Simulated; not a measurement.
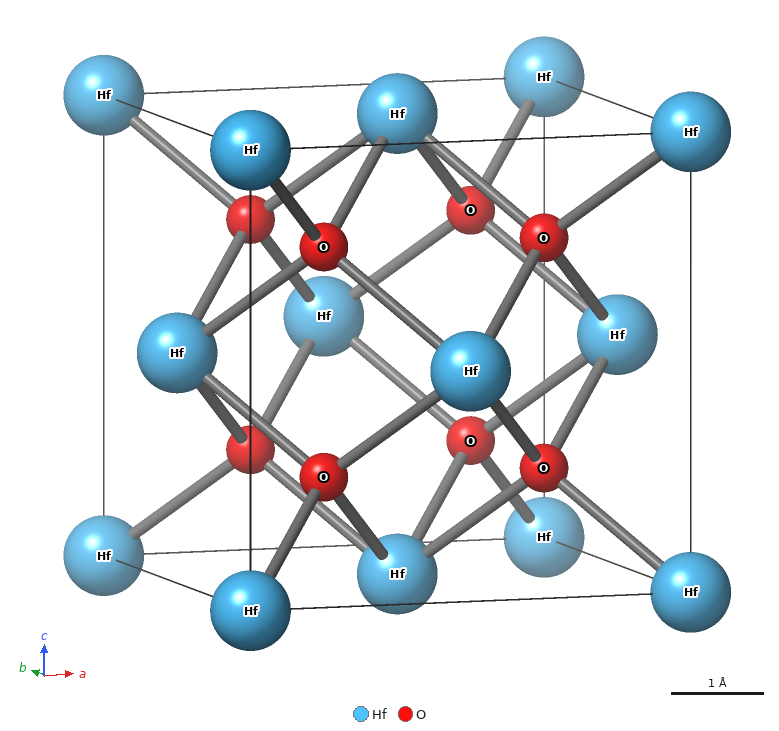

Shown here is a ball-and-stick view of the crystal, taken slightly off an axis. Thin lines show the conventional unit cell, with boundary atoms drawn in all their periodic places.

HfO2, space group Fm-3m (No. 225), a = 5.06 Å, b = 5.06 Å, c = 5.06 Å, α = 90.00°, β = 90.00°, γ = 90.00°.

The calculation used an electronic-structure code, DFT PBEsol, scalar-relativistic, plane waves, PAW, with E_cut = 420 eV, k-points about 0.27 Å⁻¹ apart, no spin polarisation.

Is the electronic structure metallic or gapped?

An insulator at this level, with a gap of 3.66 eV on the k-mesh (the true edges may lie between mesh points, so the gap can be somewhat smaller).

The structure comes from a structure as deposited in the Crystallography Open Database. It was relaxed with DFT PBEsol, scalar-relativistic, plane waves, PAW under a constraint or pressure on the cell, so some stress remains.

The PBEsol cell relaxation behind this (3 atoms in its input) needed 8.7 s of wall time on one thread of Arm Neoverse V1, with a peak memory of 0.3 GiB. The host was shared, so the time is rough. The program was a development build.
